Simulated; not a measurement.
**Dielectric response of CaF2 (110) films**

How well do thin fluorite CaF2 (110) films screen a perpendicular field?

Calculated with an electronic-structure code; plane-wave DFT, PBE, built-in PAW, in the first sound run; inputs show where later runs differ.

The experiments to compare with:

“Microwave characterisation of CaF2 at cryogenic temperatures using a dielectric resonator technique” (2012, arxiv:1209.0110) reports for CaF2, fluorite, by TE011 dielectric resonator (Bridgman-grown crystal machined into a cylinder, 15 K): static dielectric constant (real relative permittivity at 29.25 GHz, 15 K) 6.483 ± 0.026 [Microwave value at 29.25 GHz; abstract gives 6.484 at 15 K; uncertainty dominated by …].

### Step 1. Set-up

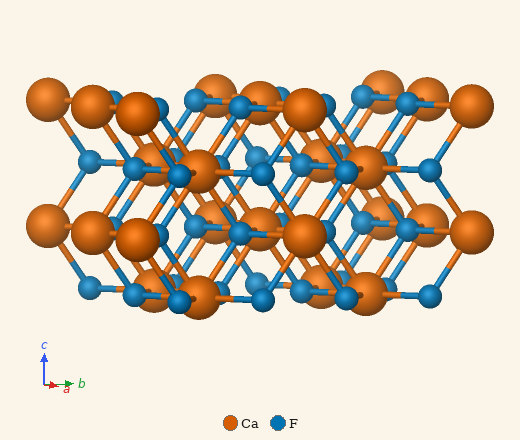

Start, viewed from the side, with the c axis up; calcium orange, fluorine blue. 2×2×1 cells are drawn. Some periodic images of atoms are drawn too.

The cell holds 12 atoms: 4 Ca and 8 F. Cell: a = 3.861 Å, b = 5.460 Å, c = 23.791 Å, α = 90.0°, β = 90.0°, γ = 90.0°. It derives from CaF2 (fluorite CaF2). Vacuum lies along c.

### Step 2. Relaxation, 12 atoms, units 4

The structure is relaxed first, because levels and dipoles at a surface follow the positions of the outer atoms.

Contents of input.yaml:

```yaml
crystal:
  lattice:
    - [3.86080303, 0.0, 0.0]
    - [0.0, 5.46, 0.0]
    - [0.0, 0.0, 23.7912045379]
  atoms:
    - { symbol: Ca, position: [0.5, 0.5, 0.3782910607] }
    - { symbol: F, position: [0.0, 0.75, 0.3782910607] }
    - { symbol: F, position: [0.0, 0.25, 0.3782910607] }
    - { symbol: Ca, position: [0.0, 0.0, 0.4594303536] }
    - { symbol: F, position: [0.5, 0.25, 0.4594303536] }
    - { symbol: F, position: [0.5, 0.75, 0.4594303536] }
    - { symbol: Ca, position: [0.5, 0.5, 0.5405696464] }
    - { symbol: F, position: [0.0, 0.75, 0.5405696464] }
    - { symbol: F, position: [0.0, 0.25, 0.5405696464] }
    - { symbol: Ca, position: [0.0, 0.0, 0.6217089393] }
    - { symbol: F, position: [0.5, 0.25, 0.6217089393] }
    - { symbol: F, position: [0.5, 0.75, 0.6217089393] }
kpoints:
  mp_grid: { grid: [8, 6, 1] }
hamiltonian:
  xc: pbe
scf:
  occupations: { method: fixed }
  convergence: { dr2_threshold: 1.0e-09 }
efield:
  axis: 3
  dipole_correction: true
  ramp_position: 0.97
  ramp_width: 0.06
relax:
  f_tol: 0.003
  max_steps: 100
output:
  write_potential: true
  write_density: true
  volumetric_format: npy
```

Run with:

```sh
dft run input.yaml --threads 16 --pin off --max-ram 32768MiB --backend cpu --events-out ev --progress --plain --runs-dir out
```

Numbers of over 12 decimals in the logs are rounded to 6 here.

The log of the run:

```text
Engine: dft, aarch64-unknown-linux-gnu
Pseudopotentials: kind: paw
Pseudopotential: Ca, paw, valence charge 10, recommended cutoff 420 eV (normal), Ca.paw
Pseudopotential: F, paw, valence charge 7, recommended cutoff 420 eV (normal), F.paw
Functional definition: PBE
  parameter kappa = 0.804
  parameter beta = 0.066725
  exchange = pbe_x(kappa = kappa, mu = beta*pi^2/3)
  correlation = pbe_c(beta = beta)
Crystal: 12 atoms, lattice volume = 501.518 Å³
Basis set: ecut = 420 eV, 9829 PW (Γ), exchange–correlation on 54×80×320 points (8 copies of the dense FFT grid, shifted against one another)
Bands: 60, of which v1, the nominal top of the filled ones, is band 48 counted from 1 (47 counted from 0)
Symmetry: 4 space group operations
k-points: 20 of 48
Non-local potential: Ca, projectors of the file, l = 0: 3, l = 1: 2, l = 2: 2
Non-local potential: F, projectors of the file, l = 0: 2, l = 1: 2, l = 2: 1
PAW form: soft (Blöchl's): semilocal exchange-correlation on the pseudo side does not see the compensation charge
PAW one-centre angular grid: Ca, 110 points (default); XC on 64 Gauss nodes
PAW one-centre angular grid: F, 110 points (default); XC on 64 Gauss nodes
Initial density: superposition of atomic densities (neutral atoms: chi_scale 0, normalization atom), corrected by the library's trained network
Initial wavefunctions: pseudopotential atomic-orbital guess
Functional: x = pbe(κ = 0.804, μ = 0.219515), c = pbe(β = 0.066725)
SCF iter   1: F=—  HF=-13757.373383 eV  |F-HF|=—  |Δ(HF+E_count)|=         —  Δρ=9.36e-4  dr2=5.62e-3  ethr=1.77e-3  p=0.000 e·Å  D=4.83e-14 V/Å  ΔV_dip=-0.00 eV  dr2_dipole=4.40e-11  V_vac-E_F(+/−)=6.02/6.02 eV  ⟨swp⟩=5.7  Hψ=4055  notcnv=0  defer=200
efield: sawtooth ramp at fractional position 0.9700 (set: `efield.ramp_position`, or a place that a band, a saddle search or an elastic batch's reference lends), width 0.0600; the density the first Hamiltonian is built on has a dipole p = 0.000 e·Å; the dipole correction subtracts the counter field D = 4.83e-14 V/Å, which shifts the + side's vacuum level by -0.00 eV against the − side's; the planar-averaged density in the ramp window peaks in size at 4.8e-7 e/Å³
preconditioner: auto → Resta (q_TF=auto, 2.071 Å⁻¹)  ε∞=1.8  [insulator: Δε(μ)=4.978 eV  Ē_g=17.012 eV  n_scr=78 (ndim 8)  ℏωp=15.6 eV  f_vac=0.653  ε∞_Penn≈1.8  vacuum switching on, ρ_ref=2.1e-2 e/Å³]
SCF iter   2: F=—  HF=-13757.378384 eV  |F-HF|=—  |Δ(HF+E_count)|=   5.00e-3  Δρ=6.92e-4  dr2=1.57e-3  ethr=5.85e-6  p=0.000 e·Å  D=1.66e-6 V/Å  ΔV_dip=-0.00 eV  dr2_dipole=2.39e-11  V_vac-E_F(+/−)=5.93/5.93 eV  ⟨swp⟩=4.4  Hψ=2955  notcnv=0  defer=200
density mixer auto → msr1: gapped (density of states about μ 0.00 of a free-electron gas's, 78 screened modes)
SCF iter   3: F=—  HF=-13757.378604 eV  |F-HF|=—  |Δ(HF+E_count)|=   2.20e-4  Δρ=1.69e-4  dr2=1.58e-4  ethr=1.64e-6  p=0.000 e·Å  D=9.49e-7 V/Å  ΔV_dip=-0.00 eV  dr2_dipole=7.41e-12  V_vac-E_F(+/−)=5.94/5.94 eV  ⟨swp⟩=2.8  Hψ=1869  notcnv=0  defer=200
SCF iter   4: F=—  HF=-13757.378973 eV  |F-HF|=—  |Δ(HF+E_count)|=   3.68e-4  Δρ=6.58e-5  dr2=1.92e-5  ethr=1.65e-7  p=-0.000 e·Å  D=-1.47e-7 V/Å  ΔV_dip=0.00 eV  dr2_dipole=1.36e-15  V_vac-E_F(+/−)=5.92/5.92 eV  ⟨swp⟩=3.0  Hψ=1629  notcnv=0  defer=200
SCF iter   5: F=—  HF=-13757.379014 eV  |F-HF|=—  |Δ(HF+E_count)|=   4.15e-5  Δρ=2.72e-5  dr2=2.54e-6  ethr=2.00e-8  p=-0.000 e·Å  D=-2.42e-7 V/Å  ΔV_dip=0.00 eV  dr2_dipole=1.69e-13  V_vac-E_F(+/−)=5.91/5.91 eV  ⟨swp⟩=2.4  Hψ=1641  notcnv=0  defer=200
SCF iter   6: F=—  HF=-13757.378674 eV  |F-HF|=—  |Δ(HF+E_count)|=   3.40e-4  Δρ=7.68e-6  dr2=1.73e-7  ethr=2.64e-9  p=-0.000 e·Å  D=-1.72e-7 V/Å  ΔV_dip=0.00 eV  dr2_dipole=2.80e-14  V_vac-E_F(+/−)=5.91/5.91 eV  ⟨swp⟩=2.0  Hψ=2040  notcnv=0  defer=200
SCF iter   7: F=—  HF=-13757.378674 eV  |F-HF|=—  |Δ(HF+E_count)|=   1.04e-7  Δρ=1.67e-6  dr2=9.25e-9  ethr=1.80e-10  p=-0.000 e·Å  D=-9.83e-8 V/Å  ΔV_dip=0.00 eV  dr2_dipole=1.87e-16  V_vac-E_F(+/−)=5.91/5.91 eV  ⟨swp⟩=2.0  Hψ=1548  notcnv=0  defer=200
SCF iter   8: F=-13757.378674 eV  HF=-13757.378674 eV  |F-HF|=1.49e-9  |Δ(HF+E_count)|=   2.58e-8  Δρ=2.71e-7  dr2=2.66e-10  ethr=1.04e-12  p=-0.000 e·Å  D=-9.02e-8 V/Å  ΔV_dip=0.00 eV  dr2_dipole=5.31e-14  V_vac-E_F(+/−)=5.91/5.91 eV  ⟨swp⟩=5.8  Hψ=7118  notcnv=0
SCF 1 converged in 8 iterations: F = -13757.378674 eV  dr2 = 2.66e-10
  greatest PAW one-centre occupation: 0.995 electrons in one spin orbital (limit 2), on the Ca atom at site 3 (counted from 0), in its partial waves of l = 0
relax step   1: F+E_penalty+E_count = -13757.37867448 eV  Δ(F+E_penalty+E_count) = +0.000e0 eV  max|allowed force component| = 1.204e0 eV/Å  Δτ_max = 0.0000 Å  (8 SCF iters, accepted)
Initial density: handed on by an earlier stage of this run
Initial wavefunctions: those handed on with the density
iter 1 solved again at ethr=5.68e-4 eV; its pass at ethr=3.10e-3 eV (dr2=5.45e-1 eV) is discarded
SCF iter   1: F=—  HF=-13757.767571 eV  |F-HF|=—  |Δ(HF+E_count)|=         —  Δρ=6.86e-3  dr2=5.46e-1  ethr=5.68e-4  p=-0.000 e·Å  D=-9.02e-8 V/Å  ΔV_dip=0.00 eV  dr2_dipole=5.59e-13  V_vac-E_F(+/−)=6.05/6.05 eV  ⟨swp⟩=1.3  Hψ=5265  notcnv=0  defer=171
efield: sawtooth ramp at fractional position 0.9700 (set: `efield.ramp_position`, or a place that a band, a saddle search or an elastic batch's reference lends), width 0.0600; the density the first Hamiltonian is built on has a dipole p = -0.000 e·Å; the dipole correction subtracts the counter field D = -9.02e-8 V/Å, which shifts the + side's vacuum level by +0.00 eV against the − side's; the planar-averaged density in the ramp window peaks in size at 2.1e-6 e/Å³
preconditioner: auto → Resta (q_TF=auto, 2.071 Å⁻¹)  ε∞=1.8  [insulator: Δε(μ)=5.790 eV  Ē_g=17.165 eV  n_scr=78 (ndim 8)  ℏωp=15.6 eV  f_vac=0.655  ε∞_Penn≈1.8  vacuum switching on, ρ_ref=2.1e-2 e/Å³]
SCF iter   2: F=—  HF=-13757.597211 eV  |F-HF|=—  |Δ(HF+E_count)|=   1.70e-1  Δρ=3.07e-3  dr2=8.47e-2  ethr=5.68e-4  p=-0.000 e·Å  D=-4.40e-6 V/Å  ΔV_dip=0.00 eV  dr2_dipole=1.22e-10  V_vac-E_F(+/−)=6.56/6.56 eV  ⟨swp⟩=4.0  Hψ=1628  notcnv=0  defer=196  κ⁻¹=1.0e0(r=1)
density mixer auto → broyden: gapped, where msr1 would fit the directions that read negative (density of states about μ 0.00 of a free-electron gas's, 78 screened modes)
SCF iter   3: F=—  HF=-13757.588061 eV  |F-HF|=—  |Δ(HF+E_count)|=   9.15e-3  Δρ=1.23e-3  dr2=5.86e-3  ethr=8.83e-5  p=-0.000 e·Å  D=-2.60e-6 V/Å  ΔV_dip=0.00 eV  dr2_dipole=4.20e-11  V_vac-E_F(+/−)=7.01/7.01 eV  ⟨swp⟩=4.1  Hψ=1903  notcnv=0  defer=199  κ⁻¹=7.7e-2(r=2)
[...]
SCF 3 converged in 9 iterations: F = -13757.714264 eV  dr2 = 2.89e-10
relax step   3: F+E_penalty+E_count = -13757.71426433 eV  Δ(F+E_penalty+E_count) = -1.242e-1 eV  max|allowed force component| = 2.243e-1 eV/Å  Δτ_max = 0.0574 Å  (9 SCF iters, accepted)
[...]
relax step   4: F+E_penalty+E_count = -13757.72428641 eV  Δ(F+E_penalty+E_count) = -1.002e-2 eV  max|allowed force component| = 6.126e-2 eV/Å  Δτ_max = 0.0553 Å  (9 SCF iters, accepted)
[...]
relax step   5: F+E_penalty+E_count = -13757.72861764 eV  Δ(F+E_penalty+E_count) = -4.331e-3 eV  max|allowed force component| = 2.984e-2 eV/Å  Δτ_max = 0.0260 Å  (8 SCF iters, accepted)
SCF iter   1: F=—  HF=-13757.729304 eV  |F-HF|=—  |Δ(HF+E_count)|=         —  Δρ=1.51e-4  dr2=1.62e-4  ethr=1.76e-6  p=-0.000 e·Å  D=-2.16e-7 V/Å  ΔV_dip=0.00 eV  dr2_dipole=8.56e-13  V_vac-E_F(+/−)=6.82/6.82 eV  ⟨swp⟩=3.4  Hψ=2690  notcnv=0  defer=200
efield: sawtooth ramp at fractional position 0.9700 (set: `efield.ramp_position`, or a place that a band, a saddle search or an elastic batch's reference lends), width 0.0600; the density the first Hamiltonian is built on has a dipole p = -0.000 e·Å; the dipole correction subtracts the counter field D = -2.16e-7 V/Å, which shifts the + side's vacuum level by +0.00 eV against the − side's; the planar-averaged density in the ramp window peaks in size at 9.5e-7 e/Å³
preconditioner: auto → Resta (q_TF=auto, 2.071 Å⁻¹)  ε∞=1.8  [insulator: Δε(μ)=5.750 eV  Ē_g=17.330 eV  n_scr=78 (ndim 8)  ℏωp=15.6 eV  f_vac=0.654  ε∞_Penn≈1.8  vacuum switching on, ρ_ref=2.2e-2 e/Å³]
SCF iter   2: F=—  HF=-13757.729258 eV  |F-HF|=—  |Δ(HF+E_count)|=   4.61e-5  Δρ=6.59e-5  dr2=2.30e-5  ethr=1.69e-7  p=0.000 e·Å  D=7.13e-9 V/Å  ΔV_dip=-0.00 eV  dr2_dipole=2.92e-16  V_vac-E_F(+/−)=6.82/6.82 eV  ⟨swp⟩=2.0  Hψ=1874  notcnv=0  defer=200  κ⁻¹=1.0e0(r=1)
density mixer auto → broyden: gapped, where msr1 would fit the directions that read negative (density of states about μ 0.00 of a free-electron gas's, 78 screened modes)
SCF iter   3: F=—  HF=-13757.729259 eV  |F-HF|=—  |Δ(HF+E_count)|=   1.14e-6  Δρ=1.77e-5  dr2=9.86e-7  ethr=2.39e-8  p=0.000 e·Å  D=1.41e-8 V/Å  ΔV_dip=-0.00 eV  dr2_dipole=4.04e-16  V_vac-E_F(+/−)=6.82/6.82 eV  ⟨swp⟩=2.0  Hψ=1585  notcnv=0  defer=195  κ⁻¹=3.1e-2(r=2)
SCF iter   4: F=—  HF=-13757.728903 eV  |F-HF|=—  |Δ(HF+E_count)|=   3.57e-4  Δρ=7.56e-6  dr2=1.83e-7  ethr=1.03e-9  p=0.000 e·Å  D=2.49e-8 V/Å  ΔV_dip=-0.00 eV  dr2_dipole=8.44e-17  V_vac-E_F(+/−)=6.82/6.82 eV  ⟨swp⟩=2.0  Hψ=1640  notcnv=0  defer=149  κ⁻¹=6.2e-3(r=3)
SCF iter   5: F=—  HF=-13757.728903 eV  |F-HF|=—  |Δ(HF+E_count)|=   8.80e-8  Δρ=1.90e-6  dr2=1.60e-8  ethr=1.91e-10  p=0.000 e·Å  D=3.08e-8 V/Å  ΔV_dip=-0.00 eV  dr2_dipole=6.69e-17  V_vac-E_F(+/−)=6.82/6.82 eV  ⟨swp⟩=2.1  Hψ=1780  notcnv=0  defer=149  κ⁻¹=4.0e-4(r=4)
SCF iter   6: F=-13757.728903 eV  HF=-13757.728903 eV  |F-HF|=6.57e-10  |Δ(HF+E_count)|=   1.10e-8  Δρ=5.42e-7  dr2=8.12e-10  ethr=1.04e-12  p=0.000 e·Å  D=2.94e-8 V/Å  ΔV_dip=-0.00 eV  dr2_dipole=6.05e-14  V_vac-E_F(+/−)=6.82/6.82 eV  ⟨swp⟩=6.2  Hψ=7392  notcnv=0
SCF 6 converged in 6 iterations: F = -13757.728903 eV  dr2 = 8.12e-10
relax step   6: F+E_penalty+E_count = -13757.72890267 eV  Δ(F+E_penalty+E_count) = -2.850e-4 eV  max|allowed force component| = 2.670e-3 eV/Å  Δτ_max = 0.0048 Å  (6 SCF iters, accepted)
NSCF: frozen V_eff on 20 k-points
the band table was solved once a step of the walk had ended and its energy, with any forces and stress, was formed, with the checks that follow a solve (7640 applications of the Hamiltonian). They found nothing against the state; the energy, forces and stress were not computed again (output.eigenvalues in the input reference)
WARN: The output density's exchange-correlation potential varies sharply where the density is thin. Do not read a vacuum level from v_tot or v_xc, or from such a field of the output density. On a cell that repeats whose density bears no net charge and no dipole along the vacuum's axis use v_es (v_loc + v_h of the components); under efield.dipole_correction with no amplitude use v_es + v_field, which holds any externa [...]
SCF converged after 6 iterations
Stability not checked: this state was not tested for a lower state beside it, because the mixer in use, unlike msr1, does not test its closes by its own steps (another_mixer; see scf.mixing.algorithm and scf.lower_state_search)
Free energy (F): -13757.728903 eV
Harris-Foulkes:  -13757.728903 eV  (|F-HF|=6.57e-10)
Internal energy: -13757.728903 eV  (E = F + TS)
E sigma→0 (E₀):  -13757.728903 eV
Fermi energy:    -3.368048 eV
Dipole field:    D = 0.000000 V/Å  (p = 0.000001 e·Å, saw-weighted, corrected)
Work function:   Φ+ = 6.8219 eV   Φ− = 6.8220 eV
Levels:          The Fermi level and band energies are counted from a zero that moves with the ramp; work functions are not
--- Per-component energies (eV) ---
  E_band       = -1435.504153
  E_kinetic    = 2771.079425
  E_local      = -80342.899633  (includes V_loc(G=0)·N_el)
  E_nonlocal   = 840.093139
  E_hartree    = 38797.456714
  E_xc         = -1194.564417
  E_vxc        = -1512.163978  (∫ρ·V_xc dr)
  E_paw        = -5037.566163  (= ΣΔE_a)
  E_vpaw       = -786.542693  (= ΣTr[D̂ρ^β])
  E_aug_tail   = 0.016468  (compensation charges beyond the density's cutoff)
  E_efield     = 0.000000  (sawtooth field / dipole correction)
  E_vefield    = -0.000000  (∫n·V_field dr)
  E_ewald      = 30408.655565
  E_smearing   = -0.000000  (= −TS)
  E_closure    = 0.000000  (closes the sum)
  Σ components = -13757.728903   (vs F -13757.728903, Δ=0.00e0)
--- Forces (eV/Å), atoms counted from 1 ---
  atom   1  Ca     0.00000000     0.00000000     0.00118682
  atom   2  F      0.00000000     0.00050241     0.00014412
  atom   3  F      0.00000000    -0.00050241     0.00014412
  atom   4  Ca     0.00000000     0.00000000    -0.00266997
  atom   5  F      0.00000000     0.00072441     0.00076088
  atom   6  F      0.00000000    -0.00072441     0.00076088
  atom   7  Ca     0.00000000     0.00000000     0.00266825
  atom   8  F      0.00000000     0.00072432    -0.00075966
  atom   9  F      0.00000000    -0.00072432    -0.00075966
  atom  10  Ca     0.00000000     0.00000000    -0.00118756
  atom  11  F      0.00000000     0.00050263    -0.00014385
  atom  12  F      0.00000000    -0.00050263    -0.00014385
  max |Σ_I F_I| component: 5.01e-7 eV/Å
--- Band table (eV; the first three rows and the last of 20) ---
  k-point 0: bands = [... 44 lower, -4.1068, -4.0782, -3.3758, -3.3680, 2.3688, 2.5263, 3.5493, 4.1383, ... 8 higher]
  k-point 1: bands = [... 44 lower, -4.1294, -4.0950, -3.5212, -3.5143, 2.5238, 2.6520, 3.7004, 4.2462, ... 8 higher]
  k-point 2: bands = [... 44 lower, -4.1494, -4.1145, -3.8707, -3.8688, 2.9314, 2.9973, 4.1312, 4.2882, ... 8 higher]
  k-point 19: bands = [... 44 lower, -4.0886, -4.0886, -4.0357, -4.0357, 4.4844, 4.4844, 4.4886, 4.4886, ... 8 higher]
--- Relaxed structure (6 steps of the walk, 6 accepted, 0 SCFs on fresh bases) ---
  F+E_penalty+E_count = -13757.72890267 eV   max|allowed force component| = 2.670e-3 eV/Å
  atoms:
    - { symbol: Ca, position: [0.5, 0.500000, 0.384306] }
    - { symbol: F, position: [0, 0.738625, 0.375625] }
    - { symbol: F, position: [0, 0.261375, 0.375625] }
    - { symbol: Ca, position: [0, -2.1180994822671634e-19, 0.453406] }
    - { symbol: F, position: [0.5, 0.249424, 0.459966] }
    - { symbol: F, position: [0.5, 0.750576, 0.459966] }
    - { symbol: Ca, position: [0.5, 0.500000, 0.546594] }
    - { symbol: F, position: [0, 0.749424, 0.540034] }
    - { symbol: F, position: [0, 0.250576, 0.540034] }
    - { symbol: Ca, position: [0, -2.1180994822671634e-19, 0.615694] }
    - { symbol: F, position: [0.5, 0.238625, 0.624375] }
    - { symbol: F, position: [0.5, 0.761375, 0.624375] }
```

It took 22 s on 16 threads of Arm Neoverse V1, shared host; peak memory 2.5 GiB; 5.6 min of CPU time.

Relaxation path:

```csv
step,energy less that of the first step (eV),largest force component (eV/Å)
1,0.0000,1.2041
2,-0.2114,0.4121
3,-0.3356,0.2243
4,-0.3456,0.0613
5,-0.3499,0.0298
6,-0.3502,0.0027
```

The run keeps the 4 symmetry operations that it works with, so distortions that break them were not tested.

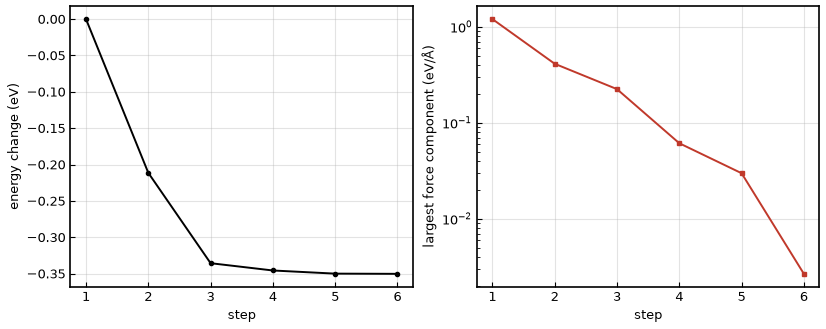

Energy and largest force along the relaxation.

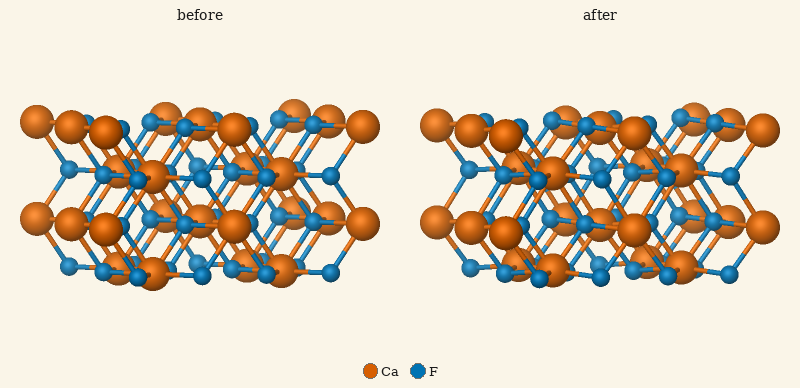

The structure before and after the relaxation, drawn at the same scale.

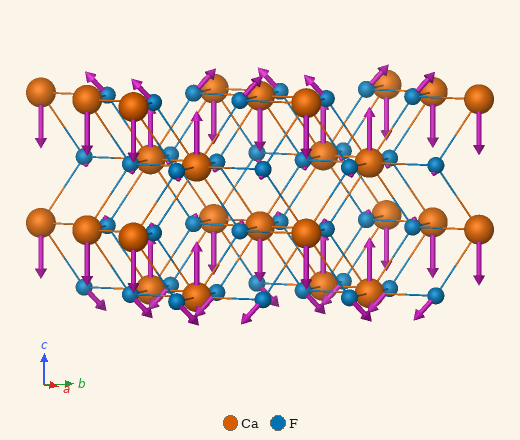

Displacements in the relaxation, exaggerated; the longest in the cell stands for 0.14 Å. 2×2×1 cells are drawn. Some periodic images of atoms are drawn too.

The atoms that moved most (Å):

```csv
atom,dx,dy,dz,length
Ca7,0.000,0.000,0.143,0.143
Ca4,0.000,0.000,-0.143,0.143
Ca1,0.000,0.000,0.143,0.143
Ca10,0.000,0.000,-0.143,0.143
F11,0.000,-0.062,0.063,0.089
F12,0.000,0.062,0.063,0.089
F2,0.000,-0.062,-0.063,0.089
F3,0.000,0.062,-0.063,0.089
```

The relaxed structure:

```cif
data_structure
_symmetry_space_group_name_H-M 'P 1'
_symmetry_Int_Tables_number 1
_cell_length_a 3.8608
_cell_length_b 5.4600
_cell_length_c 23.7912
_cell_angle_alpha 90.000
_cell_angle_beta 90.000
_cell_angle_gamma 90.000
_cell_volume 501.52
loop_
_atom_site_label
_atom_site_type_symbol
_atom_site_fract_x
_atom_site_fract_y
_atom_site_fract_z
_atom_site_occupancy
Ca1 Ca 0.50000 0.50000 0.38431 1
F2 F 0.00000 0.73862 0.37563 1
F3 F 0.00000 0.26138 0.37563 1
Ca4 Ca 0.00000 0.00000 0.45341 1
F5 F 0.50000 0.24942 0.45997 1
F6 F 0.50000 0.75058 0.45997 1
Ca7 Ca 0.50000 0.50000 0.54659 1
F8 F 0.00000 0.74942 0.54003 1
F9 F 0.00000 0.25058 0.54003 1
Ca10 Ca 0.00000 0.00000 0.61569 1
F11 F 0.50000 0.23862 0.62437 1
F12 F 0.50000 0.76138 0.62437 1
```

Numbers from this step:

```yaml
gap_on_the_k_mesh: 5.737 eV
dipole_along_the_normal: 6.61e-7 e·Å
ionisation_energy_upper_face: 6.822 eV
electron_affinity_upper_face: 1.085 eV
```

Running mean over 1.93 Å of the planar mean; the ramp of the sawtooth is left out. Table of electron's electrostatic potential energy less the highest filled level by z:

```csv
z (Å),electron's electrostatic potential energy less the highest filled level (eV)
3,6.82
4,6.82
5,6.82
6,6.82
7,6.72
8,3.80
9,-0.339
10,-1.53
11,-0.692
12,0.185
13,-0.958
14,-1.45
15,0.105
16,4.99
17,6.77
18,6.82
19,6.82
20,6.82
```

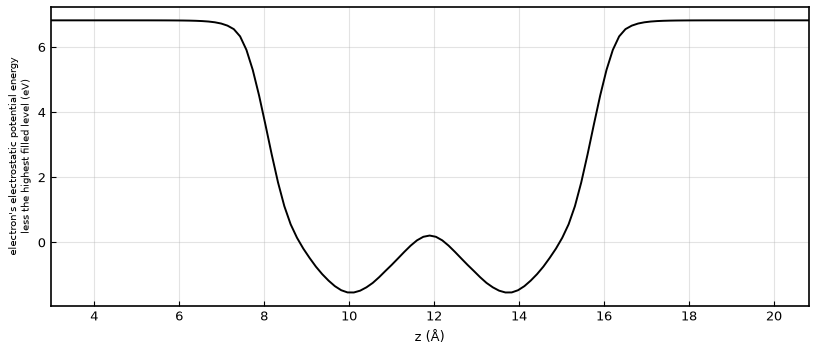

Electron's electrostatic potential energy less the highest filled level against z.

The relaxation took 6 steps and lowered the energy by 0.35 eV; the largest force on the free atoms ends at 0.0027 eV/Å.

The gap is 5.74 eV, with the valence edge 6.82 eV and the conduction edge 1.09 eV under the upper vacuum level.

(Continued in part 2 of 7.)

[Logs are printed without paths, hosts, clocks, repeated set-up lines and the standing remarks that a program may print on its own settings, such as how far it seeks lower states.]

[Hosts, paths, dates, database ids (printed as entryN), source tags and the programs' standing remarks are cut or masked in the printed files.]

[Maps of the electrostatic potential energy from the program leave out the sawtooth potential of an applied field or a dipole correction, so their vacuum need not be flat; planar profiles and work functions include it.]
